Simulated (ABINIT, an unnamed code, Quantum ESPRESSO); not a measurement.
# One crystal, three programs: phonons of Hf

Hafnium (Hf, space group P6₃/mmc, No. 194). All runs use PBE. The cells differ a little: a = 3.199 Å and c = 5.059 Å (Quantum ESPRESSO), a = 3.205 Å and c = 5.074 Å (unnamed code) and a = 3.205 Å and c = 5.074 Å (ABINIT).

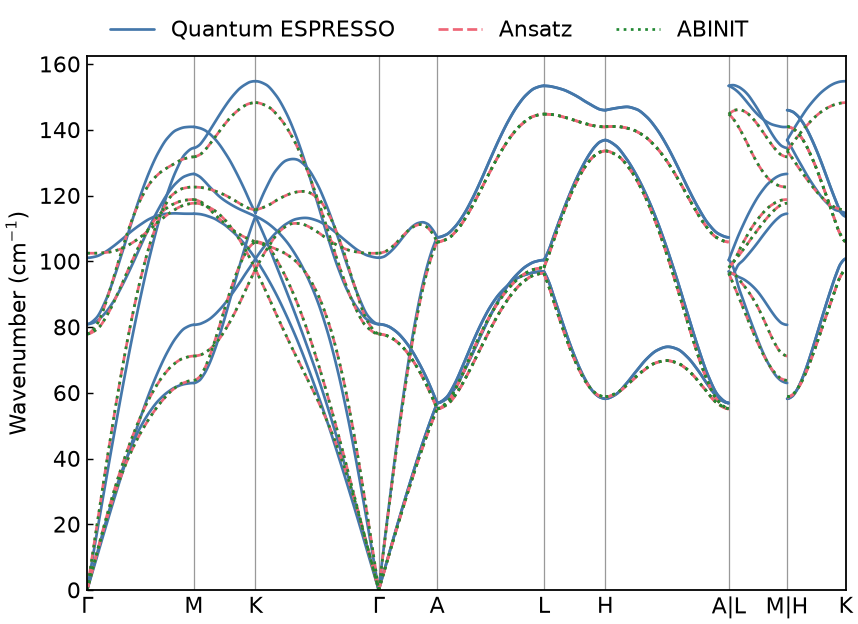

| branch at A | Quantum ESPRESSO (cm⁻¹) | unnamed code (cm⁻¹) | ABINIT (cm⁻¹) |
| --- | --- | --- | --- |
| 1 | 56.9 | 55.1 | 55.2 |
| 2 | 56.9 | 55.1 | 55.2 |
| 3 | 56.9 | 55.1 | 55.2 |
| 4 | 56.9 | 55.1 | 55.2 |
| 5 | 107 | 106 | 106 |
| 6 | 107 | 106 | 106 |

At the labelled points that lie on all the meshes, no frequency differs by more than 3.0 cm⁻¹, or 1.9 % of the highest one. Besides the program, at least the smearing, the k-point meshes and the mesh or supercell behind the force constants differ between the runs. At points that aren't on all the meshes interpolation adds differences of its own.

Unless a measurement is named, the values are calculated.

Wall times in the study that this comes from, which may hold more runs than are used here (PBE, Hf, 2 atoms), on shared hosts:

| program | run | k-mesh | cutoff | q-mesh | hardware | wall time |
| --- | --- | --- | --- | --- | --- | --- |
| unnamed code | DFPT phonons and electron-phonon coupling | 12×12×6 | 680.3 eV | 4×4×2 | 16 threads of Arm Neoverse V2 | 3 min |

Each time is that of one step. Some steps read the files of earlier runs, which need not all be listed here.

[This study's Quantum ESPRESSO runs used version 7.5.]
